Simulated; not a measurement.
## Ag (Fm-3m) as a conductor: channels at the Fermi level

Wanted: the ballistic conductance of Ag (Fm-3m) along low-index directions, as a figure of merit for narrow wires.

Program: an electronic-structure code. Level of theory: plane-wave DFT, PBE, fully relativistic PAW files, spin-orbit coupling; ballistic transport by layer matching (Landauer), zero bias. Results are calculated unless marked as measured.

**1. The starting structure**

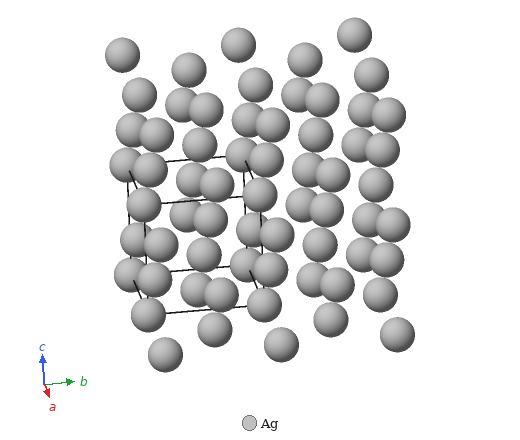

Start, viewed slightly off an axis; silver light grey. 2×2×2 cells are drawn. This picture shows the conventional cell, with its axes. Some periodic images of atoms are drawn too.

**2. Ground state**

A single point of the primitive cell comes first: the pressure and the density of states show where the cell and the Fermi level stand.

Input file input.yaml:

```yaml
crystal:
  lattice:
    - [0.0, 2.04275, 2.04275]
    - [2.04275, 0.0, 2.04275]
    - [2.04275, 2.04275, 0.0]
  atoms:
    - { symbol: Ag, position: [0.0, 0.0, 0.0] }
hamiltonian:
  xc: pbe
  pseudopotentials: { kind: paw_fr }
scf:
  occupations: { method: fermi_dirac, width: 0.1 }
magnetization:
  noncollinear: true
  spin_orbit: true
kpoints:
  mp_grid: { grid: [17, 17, 17] }
output:
  dos: { projected: false, e_range: [-8, 6], de: 0.05 }
  forces: true
  stress: true
  write_potential: true
  write_density: true
  volumetric_format: npy
  elf: true
```

On the command line:

```sh
$ dft run input.yaml --threads 2 --pin off --max-ram 4096MiB --backend cpu --events-out ev --progress --plain --runs-dir out
```

Numbers of over 12 decimals in the logs are rounded to 6 here.

The program printed:

```text
Engine: dft, aarch64-unknown-linux-gnu
Pseudopotentials: kind: paw_fr
Pseudopotential: Ag, paw_fr, valence charge 19, recommended cutoff 420 eV (normal), Ag.paw#standard-fr
Functional definition: PBE
  parameter kappa = 0.804
  parameter beta = 0.066725
  exchange = pbe_x(kappa = kappa, mu = beta*pi^2/3)
  correlation = pbe_c(beta = beta)
non-collinear run that drives no moment, with spin-orbit: no starting moment large enough to seed its density (crystal.atoms[].spin), no starting occupations that ask for one, no magnetisation constraint and no magnetic field, so the semilocal B_xc is pinned to zero
Crystal: 1 atoms, lattice volume = 17.048 Å³
Basis set: ecut = 420 eV, 331 PW (Γ), exchange–correlation on 40×40×40 points (8 copies of the dense FFT grid, shifted against one another)
Bands: 28, of which v1, the nominal top of the filled ones, is band 19 counted from 1 (18 counted from 0)
Symmetry: 48 space group operations + 48 with time reversal
Magnetic group: BNS 225.117 (UNI 1619), of the structure as read, at distance tolerance 2.6e-5 Å
k-points: 165 of 4913
Projection manifold: j_resolved (fully-relativistic pseudo-atomic orbitals)
Non-local potential: Ag, projectors of the file, l = 0: 3, l = 1: 4, l = 2: 4, l = 3: 2
PAW form: soft (Blöchl's): semilocal exchange-correlation on the pseudo side does not see the compensation charge
PAW one-centre angular grid: Ag, 590 points (default); XC on 96 Gauss nodes
Initial density: superposition of atomic densities (chi_scale 0.1, normalization cell)
Initial wavefunctions: pseudopotential atomic-orbital guess
Functional: x = pbe(κ = 0.804, μ = 0.219515), c = pbe(β = 0.066725)
SCF iter   1: F=—  HF=-7593.144136 eV  |F-HF|=—  |Δ(HF+E_count)|=         —  Δρ=7.13e-2  dr2=9.28e-1  dr2_m=0.00e0 (ungated)  ethr=3.10e-3  |M|=0.00e0 ∫|m|=0.00e0 μB  |m|>n=0.0e0 m-floor=0.0e0 τ_xc=0.0e0  β_m=0.30  ⟨swp⟩=6.8  Hψ=10812  notcnv=0  defer=52
preconditioner: auto → none  [metal: Δε(μ)=0.114 eV  Ē_g=15.687 eV  σ=0.100 eV  W_gap=0.28  n_scr=8 (ndim 8)  ℏωp=29.8 eV  f_vac=0.000  D(μ)=0.32/eV (n_scr^D=0)  sad-step TF]
SCF iter   2: F=—  HF=-7592.985212 eV  |F-HF|=—  |Δ(HF+E_count)|=   1.59e-1  Δρ=4.15e-2  dr2=3.33e-1  dr2_m=0.00e0 (ungated)  ethr=3.10e-3  |M|=0.00e0 ∫|m|=0.00e0 μB  |m|>n=0.0e0 m-floor=0.0e0 τ_xc=0.0e0  β_m=0.50  ⟨swp⟩=2.0  Hψ=3434  notcnv=0  defer=456
SCF iter   3: F=—  HF=-7592.896482 eV  |F-HF|=—  |Δ(HF+E_count)|=   8.87e-2  Δρ=9.03e-3  dr2=7.16e-3  dr2_m=0.00e0 (ungated)  ethr=1.75e-3  |M|=0.00e0 ∫|m|=0.00e0 μB  |m|>n=0.0e0 m-floor=0.0e0 τ_xc=0.0e0  β_m=0.71  ⟨swp⟩=2.1  Hψ=3394  notcnv=0  defer=462
SCF iter   4: F=—  HF=-7592.896988 eV  |F-HF|=—  |Δ(HF+E_count)|=   5.07e-4  Δρ=9.21e-4  dr2=1.23e-4  dr2_m=0.00e0 (ungated)  ethr=3.77e-5  |M|=0.00e0 ∫|m|=0.00e0 μB  |m|>n=0.0e0 m-floor=0.0e0 τ_xc=0.0e0  β_m=0.83  ⟨swp⟩=3.0  Hψ=4661  notcnv=0  defer=462
SCF iter   5: F=—  HF=-7592.897006 eV  |F-HF|=—  |Δ(HF+E_count)|=   1.80e-5  Δρ=3.84e-4  dr2=1.98e-5  dr2_m=0.00e0 (ungated)  ethr=6.49e-7  |M|=0.00e0 ∫|m|=0.00e0 μB  |m|>n=0.0e0 m-floor=0.0e0 τ_xc=0.0e0  β_m=0.85  ⟨swp⟩=1.0  Hψ=2084  notcnv=0  defer=462
SCF iter   6: F=—  HF=-7592.897000 eV  |F-HF|=—  |Δ(HF+E_count)|=   6.61e-6  Δρ=1.25e-5  dr2=2.22e-8  dr2_m=0.00e0 (ungated)  ethr=5.26e-10  |M|=0.00e0 ∫|m|=0.00e0 μB  |m|>n=0.0e0 m-floor=0.0e0 τ_xc=0.0e0  β_m=0.88  ⟨swp⟩=9.8  Hψ=15773  notcnv=0
SCF iter   7: F=-7592.897000 eV  HF=-7592.897000 eV  |F-HF|=2.35e-10  |Δ(HF+E_count)|=   4.74e-9  Δρ=1.69e-6  dr2=4.34e-10  dr2_m=0.00e0 (ungated)  ethr=1.17e-10  |M|=0.00e0 ∫|m|=0.00e0 μB  |m|>n=0.0e0 m-floor=0.0e0 τ_xc=0.0e0  ⟨swp⟩=4.0  Hψ=10815  notcnv=0
SCF 1 converged in 7 iterations: F = -7592.897000 eV  dr2 = 4.34e-10
  greatest PAW one-centre occupation: 1.000 electrons in one spin orbital (limit 2), on the Ag atom at site 0 (counted from 0), in its partial waves of l = 0
SCF converged after 7 iterations
Magnetization: |M| = 0.0000 μB,  M = (+0.0000, +0.0000, +0.0000) μB
Absolute magnetization: 0.0000 μB (∫|m|)
  site 0: m = (+0.0000, +0.0000, +0.0000) μB, |m| = 0.0000 μB  (R = 1.19 Å)
Free energy (F): -7592.897000 eV
Harris-Foulkes:  -7592.897000 eV  (|F-HF|=2.35e-10)
Internal energy: -7592.886010 eV  (E = F + TS)
E sigma→0 (E₀):  -7592.891505 eV
Entropy (-TS):   -0.010989 eV (-10.989 meV/atom)
Fermi energy:    17.459665 eV
--- Per-component energies (eV) ---
  E_band       = -234.739340
  E_kinetic    = 527.592298
  E_local      = -2192.155442  (includes V_loc(G=0)·N_el)
  E_nonlocal   = 78.222169
  E_hartree    = 998.670948
  E_xc         = -185.141174
  E_vxc        = -235.277326  (∫ρ·V_xc dr)
  E_paw        = -3903.252197  (= ΣΔE_a)
  E_vpaw       = -410.464530  (= ΣTr[D̂ρ^β])
  E_aug_tail   = 0.000327  (compensation charges beyond the density's cutoff)
  E_ewald      = -2916.822938
  E_smearing   = -0.010989  (= −TS)
  E_closure    = -0.000000  (closes the sum)
  Σ components = -7592.897000   (vs F -7592.897000, Δ=0.00e0)
--- Forces (eV/Å), atoms counted from 1 ---
  atom   1  Ag     0.00000000    -0.00000000     0.00000000
  max |Σ_I F_I| component: 2.67e-31 eV/Å
--- Stress (GPa, compression-positive) ---
        4.564234       0.000000       0.000000
       -0.000000       4.564234      -0.000000
        0.000000       0.000000       4.564234
  P = ⅓ Tr σ = 4.5642 GPa (45.642 kbar)
--- Band table (eV; the first three rows and the last of 165) ---
  k-point 0: bands = [... 15 lower, 12.7974, 13.6831, 13.6831, 13.6831, 13.6831, 33.2559, 33.2559, 36.5789, ... 5 higher]
  k-point 1: bands = [... 15 lower, 12.8118, 13.6632, 13.6632, 13.6817, 13.6817, 33.2806, 33.2806, 35.8955, ... 5 higher]
  k-point 2: bands = [... 15 lower, 12.8714, 13.6146, 13.6146, 13.6900, 13.6900, 32.9635, 32.9635, 34.4978, ... 5 higher]
  k-point 164: bands = [... 15 lower, 13.6804, 14.6249, 14.6249, 22.4229, 22.4229, 23.7456, 23.7456, 24.6835, ... 5 higher]
```

Wall time 16 s (2 threads of Arm Neoverse N1, shared host); peak memory 0.41 GiB; 29 s of CPU time.

In the SCF lines HF is the Harris–Foulkes energy and dr2 the Hartree energy of the density residual, in eV; the loop may stop once dr2 is under the threshold and the program's other checks hold. Hψ counts applications of the Hamiltonian.

This step gave:

| Quantity | Value |
| --- | --- |
| free energy | -7592.8970 eV |
| energy at zero smearing | -7592.8915 eV |
| Fermi energy | 17.46 eV |
| pressure | 4.564 GPa |

The density of states has structure finer than the step of the table below, so its rows give means over 0.5 eV, whole bins alone (the curve runs from -8 to 6 eV). Peaks (eV: height): -6.00: 4.40, -5.30: 3.33, -4.80: 3.77, -4.55: 4.74, -4.15: 3.42, -3.95: 3.56, -3.05: 4.73.

Cut short of the highest computed levels, where the bands run out. Table of density of states by energy, zero at the Fermi level; means over each step:

| energy (eV) | density of states (states/eV a cell) |
| --- | --- |
| -7.5 | 0.0569 |
| -7.0 | 0.111 |
| -6.5 | 0.763 |
| -6.0 | 3.22 |
| -5.5 | 2.52 |
| -5.0 | 2.54 |
| -4.5 | 2.86 |
| -4.0 | 3.12 |
| -3.5 | 2.72 |
| -3.0 | 2.74 |
| -2.5 | 0.255 |
| -2.0 | 0.225 |
| -1.5 | 0.229 |
| -1.0 | 0.240 |
| -0.5 | 0.264 |
| 0.0 | 0.272 |
| 0.5 | 0.267 |
| 1.0 | 0.266 |
| 1.5 | 0.269 |
| 2.0 | 0.251 |
| 2.5 | 0.230 |
| 3.0 | 0.198 |
| 3.5 | 0.192 |
| 4.0 | 0.342 |
| 4.5 | 0.303 |
| 5.0 | 0.310 |
| 5.5 | 0.302 |

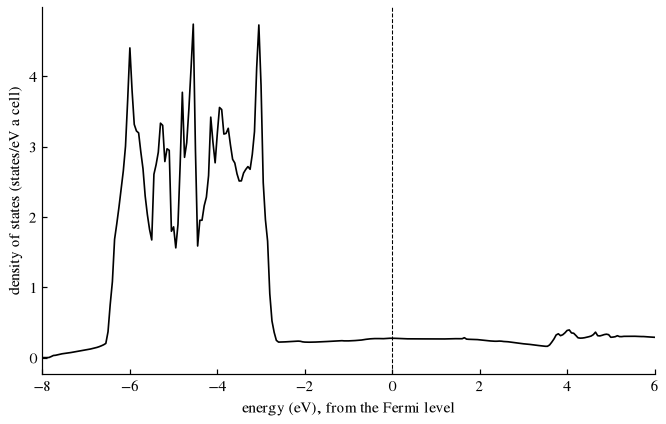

Density of states, plotted against energy.

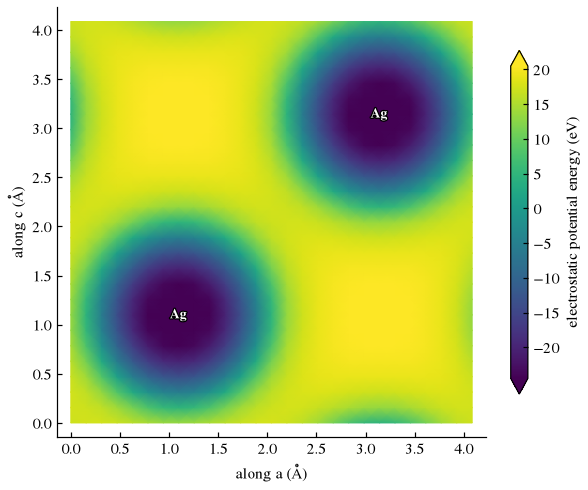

Electrostatic potential energy in the ac plane of the conventional cell at fractional y = 0.000, with atoms of Ag within 0.2 Å of it. With pseudopotentials it is smooth inside the atoms' cores, unlike the true potential. The map starts off the cell's origin, so that atoms lie inside it.

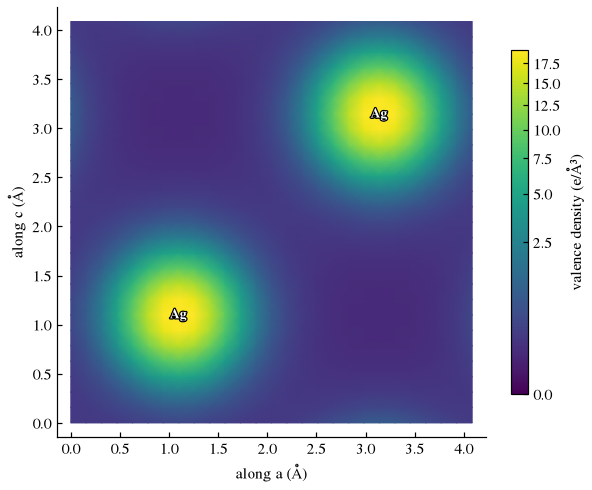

Valence density in the ac plane of the conventional cell at fractional y = 0.000, with atoms of Ag within 0.2 Å of it. It is the smooth field of the valence electrons, not physical close to the nuclei. The map starts off the cell's origin, so that atoms lie inside it. The colour scale is stretched toward low values.

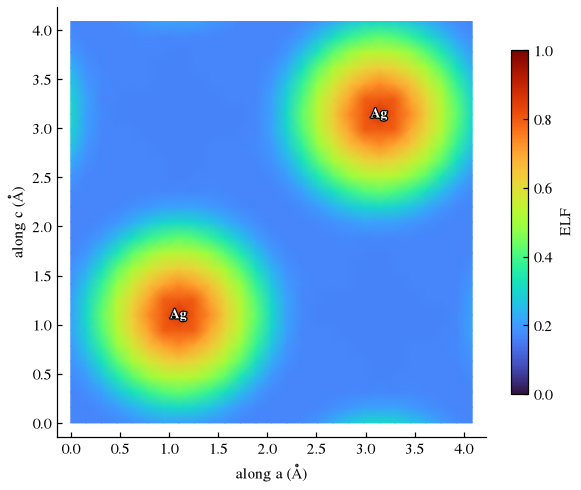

ELF in the ac plane of the conventional cell at fractional y = 0.000, with atoms of Ag within 0.2 Å of it. It is the smooth field of the valence electrons, not physical close to the nuclei. The map starts off the cell's origin, so that atoms lie inside it.

The pressure of 4.6 GPa shows that this functional would expand the cell, by an amount that the stiffness sets; the lattice is kept as given.

**3. Current along the normal of (100)**

System of this step: Ag. Symmetry: Fm-3m, No. 225, cubic system. The conventional cell has a = 4.085 Å, b = 4.085 Å, c = 4.085 Å, α = 90.00°, β = 90.00°, γ = 90.00°. Ag has 12 Ag at 2.89 Å nearest. built on the (1 0 0) plane.

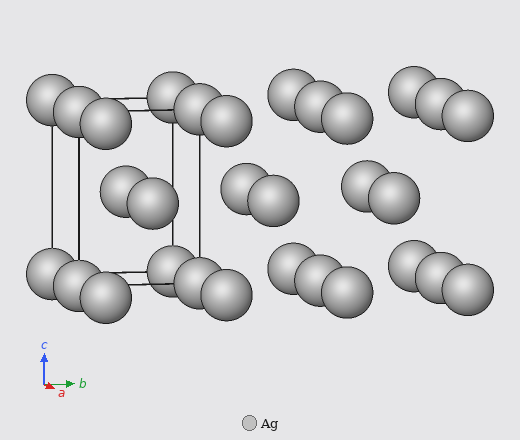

The cell of this step (silver light grey). 2×3×1 cells are drawn. Some periodic images of atoms are drawn too.

input.yaml, the sections that differ from step 2:

```yaml
crystal:
  lattice:
    - [2.8888847545, 0.0, 0.0]
    - [0.0, 2.8888847545, 0.0]
    - [0.0, 0.0, 4.0855]
  atoms:
    - { symbol: Ag, position: [0.0, 0.0, 0.0] }
    - { symbol: Ag, position: [0.5, 0.5, 0.5] }
kpoints:
  mp_grid: { grid: [14, 14, 10] }
output:
  transmission:
    leads: [[0, 0]]
    kmesh: [26, 26]
    e_range: [-0.27, 0.27]
    de: 0.036
# hamiltonian, scf, magnetization: as in step 2
```

The program printed:

```text
[...]
Crystal: 2 atoms, lattice volume = 34.096 Å³
Basis set: ecut = 420 eV, 673 PW (Γ)
Bands: 46, of which v1, the nominal top of the filled ones, is band 38 counted from 1 (37 counted from 0)
Symmetry: 32 space group operations + 32 with time reversal
[...]
k-points: 216 of 1960
Projection manifold: j_resolved (fully-relativistic pseudo-atomic orbitals)
[...]
SCF iter   1: F=—  HF=-15186.290218 eV  |F-HF|=—  |Δ(HF+E_count)|=         —  Δρ=6.97e-2  dr2=1.78e0  dr2_m=0.00e0 (ungated)  ethr=3.10e-3  |M|=0.00e0 ∫|m|=0.00e0 μB  |m|>n=0.0e0 m-floor=0.0e0 τ_xc=0.0e0  β_m=0.30  ⟨swp⟩=8.1  Hψ=23526  notcnv=0  defer=126
[...]
spin=Noncollinear: Kerker preconditioning applied to the charge; magnetization (m_x, m_y, m_z) channels mix plain (no charge-response kernel on spin).
SCF iter   2: F=—  HF=-15185.978313 eV  |F-HF|=—  |Δ(HF+E_count)|=   3.12e-1  Δρ=4.20e-2  dr2=6.81e-1  dr2_m=0.00e0 (ungated)  ethr=3.10e-3  |M|=0.00e0 ∫|m|=0.00e0 μB  |m|>n=0.0e0 m-floor=0.0e0 τ_xc=0.0e0  β_m=0.52  ⟨swp⟩=2.0  Hψ=6396  notcnv=0  defer=488
[...]
SCF iter   8: F=-15185.798423 eV  HF=-15185.798423 eV  |F-HF|=1.33e-9  |Δ(HF+E_count)|=   2.02e-8  Δρ=5.40e-6  dr2=8.59e-9  dr2_m=0.00e0 (ungated)  ethr=2.63e-10  |M|=0.00e0 ∫|m|=0.00e0 μB  |m|>n=0.0e0 m-floor=0.0e0 τ_xc=0.0e0  ⟨swp⟩=7.4  Hψ=14709  notcnv=0
SCF 1 converged in 8 iterations: F = -15185.798423 eV  dr2 = 8.59e-9
[...]
transmission: 66 of 630 steps passed
transmission: 126 of 630 steps passed
[...]
transmission: 630 of 630 steps passed
SCF converged after 8 iterations
Magnetization: |M| = 0.0000 μB,  M = (+0.0000, +0.0000, +0.0000) μB
Absolute magnetization: 0.0000 μB (∫|m|)
  site 0: m = (+0.0000, +0.0000, +0.0000) μB, |m| = 0.0000 μB  (R = 1.19 Å)
  site 1: m = (+0.0000, +0.0000, +0.0000) μB, |m| = 0.0000 μB  (R = 1.19 Å)
Free energy (F): -15185.798423 eV
[...]
Internal energy: -15185.781314 eV  (E = F + TS)
E sigma→0 (E₀):  -15185.789868 eV
Entropy (-TS):   -0.017108 eV (-8.554 meV/atom)
Fermi energy:    17.393858 eV
[...]
--- Band table (eV; the first three rows and the last of 216) ---
  k-point 0: bands = [... 34 lower, 14.5089, 14.5089, 14.8374, 14.8374, 18.9460, 18.9460, 24.1205, 24.1205, ... 4 higher]
  k-point 1: bands = [... 34 lower, 14.4410, 14.4410, 14.7754, 14.7754, 18.2991, 18.2991, 24.9228, 24.9228, ... 4 higher]
  k-point 2: bands = [... 34 lower, 14.2509, 14.2509, 14.6100, 14.6100, 16.9902, 16.9902, 26.6907, 26.6907, ... 4 higher]
  k-point 215: bands = [... 34 lower, 14.6529, 14.6529, 23.1494, 23.1494, 23.1494, 23.1494, 23.4802, 23.4802, ... 4 higher]
--- Transmission ---
  basis      : 69 plane waves across, 6 finite elements along
  points     : 105, standing for a mesh of 26 x 26
  filling    : by the input's occupations and mesh, since the crystals that have channels conduct as metals do. If one of these is a semiconductor, that mesh has misplaced its level
  energies   : 16 from -0.270000 to 0.270000 eV about the Fermi level, 0.036000 eV apart; the leads are filled to 0.000000 eV, and channels, transmission and decay are at 0.018000 eV
  crystal 0  : Ag2, at the sites [0, 0], period 4.0855 Å: whole cells are its period
    offset         : up to 0.0000 Å between an atom of the period and one for which it stands
    filled         : 25.2 meV under the level at which it is neutral
    channels       : 1.825444e0 of both spins
    conductance    : 8.4965e14 S/m² at 300 K; may be off by some 0.0 % by where its bands' edges are placed, 4.8 % from the k-mesh, 0.2 % from the distance to neutral
    slowest decay  : 0.0595 /Å at (0.4615, 0.3462)
```

It took 10 min on 2 threads; peak memory 0.68 GiB.

Numbers from this step:

* free energy: -15185.7984 eV
* energy at zero smearing: -15185.7899 eV
* Fermi energy: 17.39 eV
* cell area: 8.346 Å²
* ballistic conductance of the lead: 8.50e14 S/m²
* estimated errors of the lead's conductance: 0, 4.8, 0.2 % (band edges, k-mesh, distance from neutral)
* lead conductance per cell: 0.9152 G₀

Both spins together. Open channels, zone mean, lead against energy, zero at the Fermi level:

```csv
energy (eV),"open channels, zone mean, lead"
-0.270,1.75
-0.234,1.83
-0.198,1.83
-0.162,1.83
-0.126,1.83
-0.090,1.85
-0.054,1.83
-0.018,1.83
0.018,1.83
0.054,1.83
0.090,1.85
0.126,1.87
0.162,1.87
0.198,1.87
0.234,1.92
0.270,1.90
```

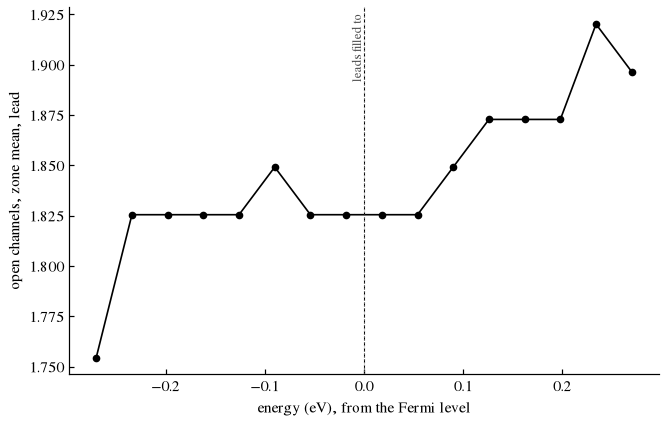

Open channels, zone mean, lead against energy.

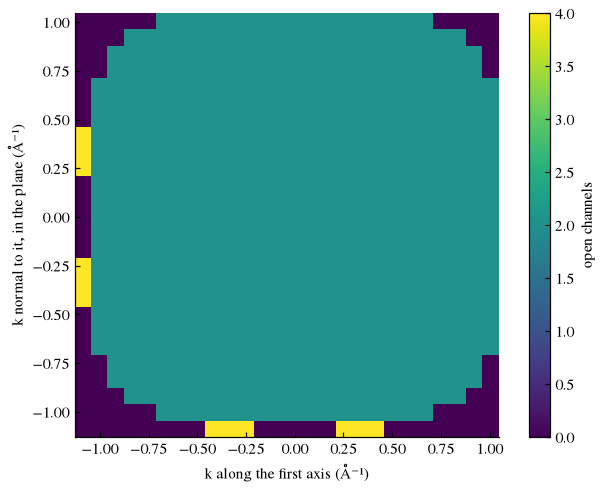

Open channels over k1 and k2. At -0.0180 eV from the Fermi level (the log's summary may quote the solved energy on the other side of it), spin spinor.

Spin spinor, k parallel (0, 0); listed up to 1.5 Å⁻¹. Table of Im kz of the slowest decaying states by energy, zero at the Fermi level:

| energy (eV) | decay 1 (Å⁻¹) | decay 2 (Å⁻¹) | decay 3 (Å⁻¹) | decay 4 (Å⁻¹) |
| --- | --- | --- | --- | --- |
| -0.270 | 0.681 | 0.703 | 1.07 | 1.13 |
| -0.234 | 0.684 | 0.705 | 1.07 | 1.14 |
| -0.198 | 0.687 | 0.707 | 1.08 | 1.15 |
| -0.162 | 0.690 | 0.709 | 1.08 | 1.15 |
| -0.126 | 0.692 | 0.711 | 1.08 | 1.16 |
| -0.090 | 0.695 | 0.713 | 1.08 | 1.17 |
| -0.054 | 0.697 | 0.715 | 1.08 | 1.18 |
| -0.018 | 0.699 | 0.717 | 1.08 | 1.19 |
| 0.018 | 0.702 | 0.719 | 1.09 | 1.20 |
| 0.054 | 0.704 | 0.721 | 1.09 | 1.21 |
| 0.090 | 0.706 | 0.723 | 1.09 | 1.22 |
| 0.126 | 0.709 | 0.725 | 1.09 | 1.23 |
| 0.162 | 0.711 | 0.726 | 1.09 | 1.24 |
| 0.198 | 0.713 | 0.728 | 1.09 | 1.26 |
| 0.234 | 0.715 | 0.730 | 1.09 | 1.27 |
| 0.270 | 0.717 | 0.731 | 1.10 | 1.30 |

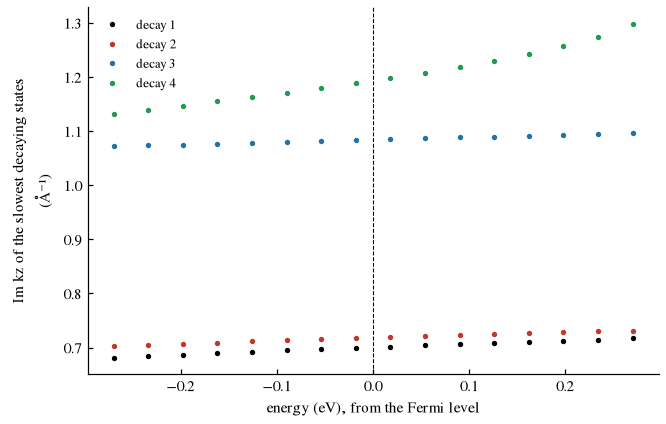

Im kz of the slowest decaying states, plotted against energy.

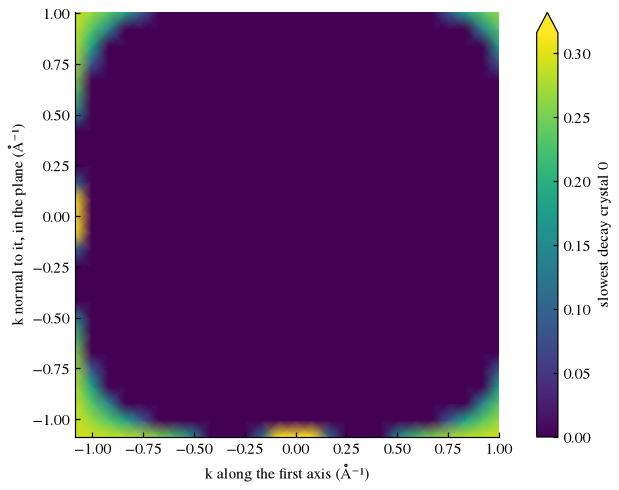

Slowest decay crystal 0 over k1 and k2. At -0.0180 eV from the Fermi level (the log's summary may quote the solved energy on the other side of it), spin spinor.

The program's largest error estimate for it is 4.8 %, from the k-mesh.

By hand: G/A = G0 N/A = 7.748×10⁻⁵ S × 0.9152 / 8.346×10⁻²⁰ m² = 0.850×10¹⁵ S/m², with N the thermal mean of the channels per spin.

[end of part 1 of 2]

[Logs are printed without paths, hosts, clocks, repeated set-up lines and the standing remarks that a program may print on its own settings, such as how far it seeks lower states.]

[Hosts, paths, dates, database ids (printed as entryN), source tags and the programs' standing remarks are cut or masked in the printed files.]
